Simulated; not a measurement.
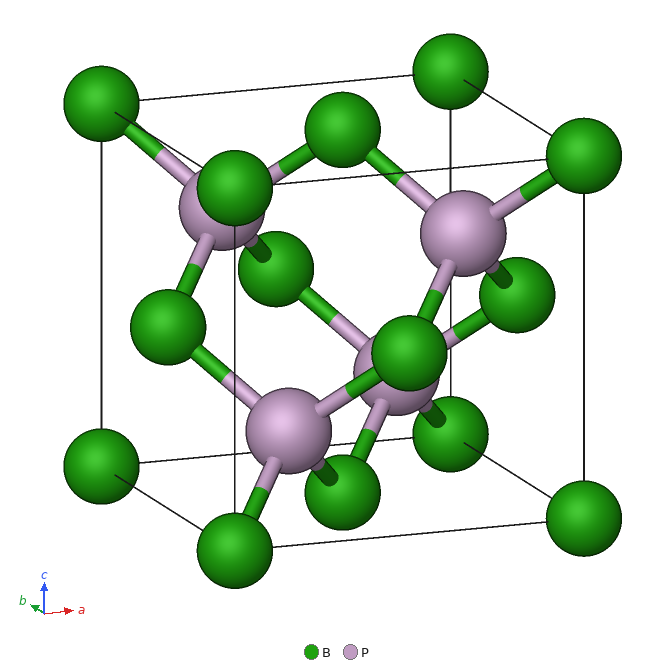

Drawn in the ball-and-stick manner and seen from a general direction. The wireframe shows the conventional unit cell.

BP, space group F-43m (No. 216), a = 4.29 Å, b = 4.29 Å, c = 4.29 Å, α = 90.00°, β = 90.00°, γ = 90.00°.

Calculation details: DFT PBE, scalar-relativistic, plane waves, PAW; cutoff 420 eV, k-points about 0.21 Å⁻¹ apart, no spin polarisation.

**Does it come out as a metal, or with a gap?**

A semiconductor at this level, with a gap of 0.97 eV on the k-mesh (the true edges may lie between mesh points, so the gap can be somewhat smaller).

Its origin is a structure as deposited in the Crystallography Open Database. It was relaxed with DFT PBE, scalar-relativistic, plane waves, PAW under a constraint or pressure on the cell, so some stress remains.

At this level of theory the cell isn't at rest (compressed, at 40 GPa), so its distances can differ from those at equilibrium, the more so the softer the solid.

Run time: the PBE cell relaxation behind this (2 atoms in its input) needed 1.5 s of wall time on one thread of AMD EPYC 9R45 (Zen 5), with a peak memory of 0.35 GiB. The host was shared, so the time is rough. The program was a development build.
